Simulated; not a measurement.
# Sn (Fd-3m, 2 atoms in the cell): modes against uniaxial strain along [110], part 2 of 2

Aim: how do the optical modes of Sn (Fd-3m, 2 atoms in the cell) shift and split under this strain?

DFT r2SCAN, scalar-relativistic, plane waves, PAW; PAW set soft_1.

So far. Step 3 (Tight relaxation): The largest force component left is 0.036 meV/Å and the pressure is 0.001 GPa, within the tolerances set. The cell now holds 35.41 Å³/atom.

The database entry behind the starting cell differs from later determinations by our own check (about 0.3 % short, nanocrystals), so it need not match the best structure at ambient conditions.

### 4. Zone-centre response at rest

Phonons follow from the second derivative of the energy, found here by linear response.

The modes at rest are the reference of the series.

The input, input.yaml:

```yaml
crystal:
  lattice:
    - [0.0, 3.2839339089, 3.2839339089]
    - [3.2839339089, 0.0, 3.2839339089]
    - [3.2839339089, 3.2839339089, 0.0]
  atoms:
    - { symbol: Sn, position: [0.4999641386, 0.4999641386, 0.4999641386] }
    - { symbol: Sn, position: [0.7500358614, 0.7500358614, 0.7500358614] }
kpoints:
  mp_grid: { grid: [12, 12, 12], shift: [0.5, 0.5, 0.5] }
hamiltonian:
  xc: r2scan
  pseudopotentials: { kind: paw, paw: { folder: soft_1 } }
scf:
  occupations: { method: gaussian, width: 0.015 }
output:
  eigenvalues: true
phonons:
  method: dfpt
```

Command:

```console
$ dft run input.yaml --threads 4 --pin off --max-ram 10240MiB --backend cpu --events-out ev --progress --plain --runs-dir out
```

Numbers of over 12 decimals in the logs are rounded to 6 here.

Log:

```text
[...]
Crystal: 2 atoms, lattice volume = 70.829 Å³
Basis set: ecut = 500 eV, 1807 PW (Γ), exchange–correlation on 180×180×180 points (125 copies of the dense FFT grid, shifted against one another)
Bands: 18, of which v1, the nominal top of the filled ones, is band 14 counted from 1 (13 counted from 0)
Symmetry: 12 space group operations
k-points: 468 of 1728 (irreducible under 2 space group operations, time reversal used)
[...]
SCF iter   9: F=-12077.410446 eV  HF=-12077.410446 eV  |F-HF|=3.64e-12  |Δ(HF+E_count)|=  9.09e-12  Δρ=2.16e-8  dr2=4.48e-13  dr2_τ=1.34e-14  ethr=1.00e-12  ⟨swp⟩=6.2  Hψ=38271  notcnv=0
SCF 1 converged in 9 iterations: F = -12077.410446 eV  dr2 = 4.48e-13
[...]
DFPT response loops at Γ: preconditioner auto → Resta (q_TF=auto, 2.337 Å⁻¹)  ε∞=23.5 (no band partly filled); β = 1.00, the filter's whole step (`scf.mixing.beta` (0.50) is not read by the response loops at its default; to damp them type it under 1.00, their step now; it binds the ground state too); Broyden in place of MSR1
SCF converged after 9 iterations
Free energy (F): -12077.410446 eV
[...]
Internal energy: -12077.410446 eV  (E = F + TS)
E sigma→0 (E₀):  -12077.410446 eV
Fermi energy:    7.385896 eV
[...]
--- Band table (eV; the first three rows and the last of 468) ---
  k-point 0: bands = [... 10 lower, -3.5031, 6.3807, 7.3310, 7.3310, 7.6279, 9.6336, 9.6336, 9.6523]
  k-point 1: bands = [... 10 lower, -3.4119, 5.4661, 6.9468, 7.2598, 8.0890, 9.7329, 9.8199, 10.2076]
  k-point 2: bands = [... 10 lower, -3.1876, 4.2180, 6.5718, 6.9833, 8.1191, 10.0851, 10.3033, 11.1071]
  k-point 467: bands = [... 10 lower, -1.8665, 0.9184, 5.9589, 6.1158, 7.6402, 10.6706, 10.7874, 13.3984]
--- Phonons (Γ-DFPT): 1 representative perturbation + reference, on 468 of 1728 k-points (Σ response iterations 8) ---
  k mesh reduced under 2 symmetry operations, with k and −k counted as one. Each operation leaves every solved perturbation unchanged. A smaller set is not considered because the functional reads the kinetic-energy density
  ASR residual: 5.950e-5 → 0.000e0 eV/Å²; symmetrization residual: 3.059e-12 eV/Å²
  ASR residual per site (eV/Å²): 5.95e-5 5.95e-5
  Γ frequencies (cm⁻¹): 0.00 0.00 0.00 191.10 191.10 191.38
  non-analytic LO–TO correction: not included (Born effective charges unavailable; polar crystals: no LO–TO splitting at Γ)
```

The job ended after 71 s (4 threads of AMD EPYC 7B13 (Zen 3), shared host; peak memory 3.3 GiB).

This step gave:

| Quantity | Value |
| --- | --- |
| sum-rule residual before enforcement | 5.95e-5 eV/Å² |
| highest optical mode at the zone centre (no LO-TO term) | 191.4 cm⁻¹ |
| lowest optical zone-centre mode | 191.1 cm⁻¹ |

Patterns of degenerate modes are one choice out of their space. Modes at Γ:

| mode | frequency (cm⁻¹) |
| --- | --- |
| 1 | 0.0 |
| 2 | 0.0 |
| 3 | 0.0 |
| 4 | 191.1 |
| 5 | 191.1 |
| 6 | 191.4 |

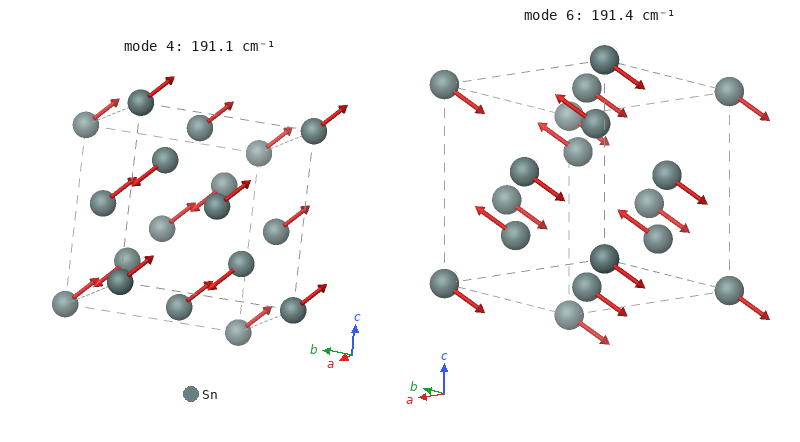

Displacement patterns of modes 4 and 6 at Γ; arrows are exaggerated. Some periodic images of atoms are drawn too.

Before it was imposed, the acoustic sum rule was missed by 5.9e-5 eV/Å². Small misses are needed for a sound result but don't prove that mesh and cutoff are converged. The lowest optical mode is real, 191 cm⁻¹.

### 5. A member of the series: uniaxial strain of -2 % along [110]

The cell takes a uniaxial strain of -2 % along [110]. The strained length and the angles are held, while the rest of the cell and the atoms relax.

input.yaml, the sections that differ from step 4:

```yaml
crystal:
  lattice:
    - [-0.033458012, 3.2517132428, 3.2985227718]
    - [3.2517132428, -0.033458012, 3.2985227718]
    - [3.2182552307, 3.2182552307, 0.0]
  atoms:
    - { symbol: Sn, position: [0.499169605, 0.499169605, 0.5007698038] }
    - { symbol: Sn, position: [0.750830395, 0.750830395, 0.7492301962] }
  conventional_axes: [[0, 0, 1], [1, -1, 0], [1, 1, -1]]
output:
  forces: true
  stress: true
  eigenvalues: true
relax:
  adjacent_minimum: "off"
  f_tol: 0.001
  max_steps: 60
  cell: { stress_tol: 0.01, fix: [a, angles] }
# kpoints, hamiltonian, scf: as in step 4
# phonons: removed
```

Log:

```text
[...]
Crystal: 2 atoms, lattice volume = 69.747 Å³
Basis set: ecut = 500 eV, 1793 PW (Γ), exchange–correlation on 144×144×144 points (64 copies of the dense FFT grid, shifted against one another)
Bands: 18, of which v1, the nominal top of the filled ones, is band 14 counted from 1 (13 counted from 0)
Symmetry: 4 space group operations
[...]
k-points: 468 of 1728
[...]
k-point 467: bands = [... 10 lower, -1.6979, 1.0232, 5.6139, 6.1240, 8.1081, 10.7448, 11.0090, 13.6681]
--- Relaxed structure (5 steps of the walk, 4 accepted, 1 SCFs on fresh bases) ---
[...]
cell:  # Å, volume = 70.0753 Å³
    - [-0.033925, 3.252181, 3.313090]
    - [3.252181, -0.033925, 3.313090]
    - [3.218255, 3.218255, 2.154374544475999e-13]
  atoms:
    - { symbol: Sn, position: [0.498381, 0.498381, 0.501569] }
    - { symbol: Sn, position: [0.751619, 0.751619, 0.748431] }
[key lines of the parts left out:]
SCF converged after 5 iterations
Free energy (F): -12077.404295 eV
Fermi energy:    7.469392 eV
P = ⅓ Tr σ = 0.4723 GPa (4.723 kbar)
```

Elapsed: 77 s, on 4 threads; peak memory 1.1 GiB; 5 min of CPU time.

Step by step:

| step | energy less that of the first step (eV) | largest force component (eV/Å) | pressure (GPa) | volume (Å³) |
| --- | --- | --- | --- | --- |
| 1 | 0.0000 | 0.0867 | 0.70 | 69.75 |
| 2 | 0.0007 | 0.1501 | 0.35 | 70.25 |
| 3 | -0.0007 | 0.0052 | 0.55 | 69.96 |
| 4 | -0.0008 | 0.0006 | 0.46 | 70.09 |
| 5 | -0.0008 | 0.0001 | 0.47 | 70.08 |
| 6* | -0.0008 | 0.0001 | 0.47 | 70.08 |

Relaxation steps marked * repeat the geometry before them on a plane-wave basis chosen anew for their cell, so energy and pressure can jump there. Relaxation step 2 was tried and not accepted.

The run keeps the 4 symmetry operations that it works with, so distortions that break them were not tested.

| cell as run | before | after | change |
| --- | --- | --- | --- |
| a (Å) | 4.632 | 4.643 | +0.2 % |
| b (Å) | 4.632 | 4.643 | +0.2 % |
| c (Å) | 4.551 | 4.551 | -0.0 % |
| α (°) | 60.57 | 60.65 | +0.1 % |
| β (°) | 60.57 | 60.65 | +0.1 % |
| γ (°) | 60.20 | 60.07 | -0.2 % |
| volume (Å³/atom) | 34.87 | 35.04 | +0.5 % |

The relaxed structure:

```xyz
2
Lattice="-0.0339 3.2522 3.3131 3.2522 -0.0339 3.3131 3.2183 3.2183 0.0000" Properties=species:S:1:pos:R:3 pbc="T T T"
Sn    3.2181    3.2181    3.3024
Sn    4.8275    4.8275    4.9804
```

This step gave:

```
pressure          : 0.4723 GPa
volume per atom   : 35.04 Å³
gap on the k-mesh : 0.06392 eV
```

The largest force component left is 0.14 meV/Å.

### 6. Zone-centre modes of the member: uniaxial strain of -2 % along [110]

The zone-centre modes follow for uniaxial strain of -2 % along [110].

input.yaml, the sections that differ from step 5:

```yaml
crystal:
  lattice:
    - [-0.033925279, 3.2521805098, 3.3130897563]
    - [3.2521805098, -0.033925279, 3.3130897563]
    - [3.2182552307, 3.2182552307, 0.0]
  atoms:
    - { symbol: Sn, position: [0.4983808571, 0.4983808571, 0.5015694065] }
    - { symbol: Sn, position: [0.7516191429, 0.7516191429, 0.7484305935] }
output:
  eigenvalues: true
phonons:
  method: dfpt
# kpoints, hamiltonian, scf: as in step 5
# relax: removed
```

Log:

```text
[...]
Crystal: 2 atoms, lattice volume = 70.075 Å³
Basis set: ecut = 500 eV, 1801 PW (Γ), exchange–correlation on 180×180×180 points (125 copies of the dense FFT grid, shifted against one another)
Bands: 18, of which v1, the nominal top of the filled ones, is band 14 counted from 1 (13 counted from 0)
Symmetry: 4 space group operations
k-points: 864 of 1728 (irreducible under 1 space group operation, time reversal used)
[...]
SCF iter   9: F=-12077.404295 eV  HF=-12077.404295 eV  |F-HF|=1.46e-11  |Δ(HF+E_count)|=  2.20e-10  Δρ=5.42e-8  dr2=1.41e-12  dr2_τ=6.24e-14  ethr=1.00e-12  ⟨swp⟩=7.3  Hψ=74006  notcnv=0
SCF 1 converged in 9 iterations: F = -12077.404295 eV  dr2 = 1.41e-12
[...]
DFPT response loops at Γ: preconditioner auto → Kerker (q_TF=auto, 2.341 Å⁻¹) (partly filled bands, converged f_vac=0.097); β = 1.00, the filter's whole step (`scf.mixing.beta` (0.50) is not read by the response loops under this deck's `scf.mixing.preconditioner`; to damp them name `kerker` or `kerker_dos`, under which they read `scf.mixing.beta`, and type it under 1.00, their step now; both keys bind the ground state too); Broyden in place of MSR1
SCF converged after 9 iterations
Free energy (F): -12077.404295 eV
[...]
Internal energy: -12077.404295 eV  (E = F + TS)
E sigma→0 (E₀):  -12077.404295 eV
Entropy (-TS):   -0.000000 eV (-0.000 meV/atom)
Fermi energy:    7.469392 eV
[...]
--- Band table (eV; the first three rows and the last of 864) ---
  k-point 0: bands = [... 10 lower, -3.4398, 6.5811, 7.4223, 7.4374, 7.8136, 9.6783, 9.8050, 9.8699]
  k-point 1: bands = [... 10 lower, -3.3443, 5.6955, 7.0272, 7.3578, 8.1945, 9.7817, 9.9092, 10.5248]
  k-point 2: bands = [... 10 lower, -3.1119, 4.4145, 6.6637, 7.0859, 8.1820, 10.1533, 10.3642, 11.4164]
  k-point 863: bands = [... 10 lower, -1.8188, 0.9996, 6.1086, 6.2872, 7.8793, 10.8658, 10.9579, 13.5932]
--- Phonons (Γ-DFPT): 2 representative perturbations + reference, on 864 of 1728 k-points (Σ response iterations 16) ---
  k mesh reduced under 1 symmetry operation, with k and −k counted as one. Each operation leaves every solved perturbation unchanged. A smaller set is not considered because the functional reads the kinetic-energy density
  ASR residual: 1.222e-4 → 0.000e0 eV/Å²; symmetrization residual: 9.194e-8 eV/Å²
  ASR residual per site (eV/Å²): 1.22e-4 1.22e-4
  Γ frequencies (cm⁻¹): 0.00 0.00 0.00 191.62 193.99 194.48
[...]
```

Elapsed: 3.8 min, on 4 threads; peak memory 4.5 GiB.

This step gave:

```
sum-rule residual before enforcement                    : 1.22e-4 eV/Å²
highest optical mode at the zone centre (no LO-TO term) : 194.5 cm⁻¹
lowest optical zone-centre mode                         : 191.6 cm⁻¹
```

Patterns of degenerate modes are one choice out of their space. Modes at Γ:

| mode | frequency (cm⁻¹) |
| --- | --- |
| 1 | 0.0 |
| 2 | 0.0 |
| 3 | 0.0 |
| 4 | 191.6 |
| 5 | 194.0 |
| 6 | 194.5 |

The lowest optical mode is real, 192 cm⁻¹, and the highest lies at 194.5 cm⁻¹.

### 7. Relaxation of a member: uniaxial strain of +3 % along [110]

The cell takes a uniaxial strain of +3 % along [110]. The strained length and the angles are held, while the rest of the cell and the atoms relax.

input.yaml, the sections that differ from step 6:

```yaml
crystal:
  lattice:
    - [0.0496255322, 3.332826394, 3.253759231]
    - [3.332826394, 0.0496255322, 3.253759231]
    - [3.3824519262, 3.3824519262, 0.0]
  atoms:
    - { symbol: Sn, position: [0.5015090753, 0.5015090753, 0.4984076348] }
    - { symbol: Sn, position: [0.7484909247, 0.7484909247, 0.7515923652] }
  conventional_axes: [[0, 0, 1], [1, -1, 0], [1, 1, -1]]
output:
  forces: true
  stress: true
  eigenvalues: true
relax:
  adjacent_minimum: "off"
  f_tol: 0.001
  max_steps: 60
  cell: { stress_tol: 0.01, fix: [a, angles] }
# kpoints, hamiltonian, scf: as in step 6
# phonons: removed
```

Log:

```text
[...]
Crystal: 2 atoms, lattice volume = 72.268 Å³
Basis set: ecut = 500 eV, 1847 PW (Γ), exchange–correlation on 144×144×144 points (64 copies of the dense FFT grid, shifted against one another)
Bands: 18, of which v1, the nominal top of the filled ones, is band 14 counted from 1 (13 counted from 0)
Symmetry: 4 space group operations
[...]
k-points: 468 of 1728
[...]
k-point 467: bands = [... 10 lower, -1.9858, 0.7699, 5.4023, 5.9970, 7.9529, 10.4652, 10.7859, 13.4291]
--- Relaxed structure (5 steps of the walk, 4 accepted, 1 SCFs on fresh bases) ---
[...]
cell:  # Å, volume = 71.9205 Å³
    - [0.049777, 3.332675, 3.238424]
    - [3.332675, 0.049777, 3.238424]
    - [3.3824519262, 3.3824519262, 0.0]
  atoms:
    - { symbol: Sn, position: [0.502274, 0.502274, 0.497644] }
    - { symbol: Sn, position: [0.747726, 0.747726, 0.752356] }
[key lines of the parts left out:]
SCF converged after 5 iterations
Free energy (F): -12077.397637 eV
Fermi energy:    7.228032 eV
P = ⅓ Tr σ = -0.6321 GPa (-6.321 kbar)
```

Elapsed: 79 s, on 4 threads; peak memory 1.2 GiB.

The steps of the relaxation:

| step | energy less that of the first step (eV) | largest force component (eV/Å) | pressure (GPa) | volume (Å³) |
| --- | --- | --- | --- | --- |
| 1 | 0.0000 | 0.0695 | -0.81 | 72.27 |
| 2 | 0.0003 | 0.1101 | -0.56 | 71.77 |
| 3 | -0.0006 | 0.0032 | -0.71 | 72.06 |
| 4 | -0.0006 | 0.0026 | -0.64 | 71.94 |
| 5 | -0.0006 | 0.0004 | -0.63 | 71.92 |
| 6* | -0.0006 | 0.0004 | -0.63 | 71.92 |

Relaxation steps marked * repeat the geometry before them on a plane-wave basis chosen anew for their cell, so energy and pressure can jump there. Relaxation step 2 was tried and not accepted.

The run keeps the 4 symmetry operations that it works with, so distortions that break them were not tested.

| cell as run | before | after | change |
| --- | --- | --- | --- |
| a (Å) | 4.658 | 4.647 | -0.2 % |
| b (Å) | 4.658 | 4.647 | -0.2 % |
| c (Å) | 4.784 | 4.784 | +0.0 % |
| α (°) | 59.10 | 59.02 | -0.1 % |
| β (°) | 59.10 | 59.02 | -0.1 % |
| γ (°) | 59.79 | 59.94 | +0.2 % |
| volume (Å³/atom) | 36.13 | 35.96 | -0.5 % |

Final coordinates:

```xyz
2
Lattice="0.0498 3.3327 3.2384 3.3327 0.0498 3.2384 3.3825 3.3825 0.0000" Properties=species:S:1:pos:R:3 pbc="T T T"
Sn    3.3822    3.3822    3.2532
Sn    5.0740    5.0740    4.8429
```

Numbers from this step:

```
pressure          : -0.6321 GPa
volume per atom   : 35.96 Å³
gap on the k-mesh : 0.08321 eV
```

The largest force component left is 0.37 meV/Å.

### 8. Modes of this member: uniaxial strain of +3 % along [110]

The zone-centre modes follow for uniaxial strain of +3 % along [110].

input.yaml, the sections that differ from step 7:

```yaml
crystal:
  lattice:
    - [0.0497769896, 3.3326749366, 3.2384238513]
    - [3.3326749366, 0.0497769896, 3.2384238513]
    - [3.3824519262, 3.3824519262, 0.0]
  atoms:
    - { symbol: Sn, position: [0.502274282, 0.502274282, 0.4976443572] }
    - { symbol: Sn, position: [0.747725718, 0.747725718, 0.7523556428] }
output:
  eigenvalues: true
phonons:
  method: dfpt
# kpoints, hamiltonian, scf: as in step 7
# relax: removed
```

Log:

```text
[...]
Crystal: 2 atoms, lattice volume = 71.921 Å³
Basis set: ecut = 500 eV, 1839 PW (Γ), exchange–correlation on 180×180×180 points (125 copies of the dense FFT grid, shifted against one another)
Bands: 18, of which v1, the nominal top of the filled ones, is band 14 counted from 1 (13 counted from 0)
Symmetry: 4 space group operations
k-points: 864 of 1728 (irreducible under 1 space group operation, time reversal used)
[...]
k-point 1: bands = [... 10 lower, -3.5026, 5.1461, 6.8372, 7.1081, 7.9136, 9.6740, 9.6939, 9.8005]
  k-point 2: bands = [... 10 lower, -3.2894, 3.9496, 6.4543, 6.8288, 8.0199, 9.9961, 10.1485, 10.7291]
  k-point 863: bands = [... 10 lower, -1.9282, 0.7977, 5.6369, 5.9956, 7.2705, 10.3902, 10.6181, 13.1551]
[...]
ASR residual: 1.169e-4 → 0.000e0 eV/Å²; symmetrization residual: 6.673e-8 eV/Å²
  ASR residual per site (eV/Å²): 1.17e-4 1.17e-4
  Γ frequencies (cm⁻¹): 0.00 0.00 0.00 185.12 186.52 189.61
[...]
[key lines of the parts left out:]
SCF converged after 9 iterations
Free energy (F): -12077.397637 eV
Fermi energy:    7.228033 eV
```

The job ended after 4.1 min (4 threads; peak memory 4.6 GiB; 16 min of CPU time).

This step gave:

```
sum-rule residual before enforcement                    : 1.17e-4 eV/Å²
highest optical mode at the zone centre (no LO-TO term) : 189.6 cm⁻¹
lowest optical zone-centre mode                         : 185.1 cm⁻¹
```

Patterns of degenerate modes are one choice out of their space. Modes at Γ:

| mode | frequency (cm⁻¹) |
| --- | --- |
| 1 | 0.0 |
| 2 | 0.0 |
| 3 | 0.0 |
| 4 | 185.1 |
| 5 | 186.5 |
| 6 | 189.6 |

The lowest optical mode is real, 185 cm⁻¹, and the highest lies at 189.6 cm⁻¹.

### 9. All members side by side

The members are set side by side, also those not shown above.

Stress is positive in compression; energies are extrapolated to zero smearing, and E0 is that at rest; members with a gap under 0.05 eV are left out; the edges not held and the atoms are relaxed in each cell; all runs use 12×12×12 k points and Gaussian smearing of 0.015 eV. State of the crystal along the series:

| strain (%) | stress along the axis (GPa) | free strain along [-110] (%) | free strain along [001] (%) | E - E0 (meV/atom) |
| --- | --- | --- | --- | --- |
| -2 | 1.412 | 0.06614 | 0.8878 | 3.076 |
| -1 | 0.6855 | 0.03768 | 0.4442 | 0.7459 |
| 0 | -0.007054 | 0 | 0 | 0 |
| 1 | -0.6681 | -0.0194 | -0.4491 | 0.7507 |
| 2 | -1.296 | -0.02232 | -0.9189 | 2.913 |
| 3 | -1.895 | -0.03155 | -1.386 | 6.405 |

Optical modes are counted from below at rest and tracked from member to member by their patterns, and modes that stay within 0.3 cm⁻¹ of each other stand once; labels, where given, are those at rest; members with a gap under 0.05 eV are left out; the edges not held and the atoms are relaxed in each cell; all runs use 12×12×12 k points and Gaussian smearing of 0.015 eV. Optical modes along the series:

| strain (%) | optical mode 1 single part (cm⁻¹) | optical mode 2 single part (cm⁻¹) | optical mode 3 single part (cm⁻¹) |
| --- | --- | --- | --- |
| -2 | 194 | 194.5 | 191.6 |
| -1 | 192.6 | 193 | 191.4 |
| 0 | 191.1 | 191.4 | 191.1 |
| 1 | 189.6 | 189.6 | 190.7 |
| 2 | 187.5 | 188.1 | 190.1 |
| 3 | 185.1 | 186.5 | 189.6 |

Value and slope at zero strain of a cubic (a lower polynomial where under five rows exist) through the rows within 2 % of rest. Slopes at rest:

| mode | frequency (cm⁻¹) | shift per percent of strain (cm⁻¹) | shift per GPa of compressive stress (cm⁻¹) |
| --- | --- | --- | --- |
| optical mode 1 single part | 191.1 | -1.47 | 2.18 |
| optical mode 2 single part | 191.3 | -1.7 | 2.51 |
| optical mode 3 single part | 191.1 | -0.38 | 0.56 |

### 10. Summary of results

| Item | Value |
| --- | --- |
| members | 6 |
| highest optical mode at the zone centre (no LO-TO term), at rest | 191.4 cm⁻¹ |
| Young’s modulus along [110] | 67.7 GPa |
| optical mode 1 single part, shift per percent | -1.47 cm⁻¹ |
| optical mode 2 single part, shift per percent | -1.70 cm⁻¹ |
| optical mode 3 single part, shift per percent | -0.38 cm⁻¹ |

The stress changes by 0.68 GPa for each percent, a Young’s modulus of 68 GPa along [110]. For each percent the free edges respond with -0.03 % along [-110] and -0.44 % along [001]. The strain lowers the symmetry: the level at 191.1 cm⁻¹ splits, into 185.1, 186.5 and 189.6 cm⁻¹ at +3 %. The fastest shift in the table of slopes is -1.7 cm⁻¹ for each percent (optical mode 2 single part), or 2.5 cm⁻¹ for each GPa of compressive stress. For small strain, the measured shift of a line that Raman or infrared light can see, divided by its slope, estimates the stress, if the state of stress is of this kind. At strain (%) -4, -3 and 4 the gap on the mesh is under 0.05 eV, where mesh and smearing no longer suit, so these members are left out. These are harmonic frequencies at zero temperature: anharmonic shifts, linewidths and thermal expansion are left out. Spin-orbit coupling is left out, which can matter for the heavy elements here. The PAW files were made for PBE; the program adapts parts of them to the functional of the run, but their partial waves stay those of PBE, an approximation that was not tested in this session. Only the zone centre was solved, so an instability at another wavevector cannot show here. The k mesh is shifted off Γ, so the gap on the mesh misses a band edge that lies there. The shift also lowers the symmetry that the program can use, which splits degenerate modes slightly; labels are left out.

[Logs are printed without paths, hosts, clocks, repeated set-up lines and the standing remarks that a program may print on its own settings, such as how far it seeks lower states.]

[Hosts, paths, dates, database ids (printed as entryN), source tags and the programs' standing remarks are cut or masked in the printed files.]
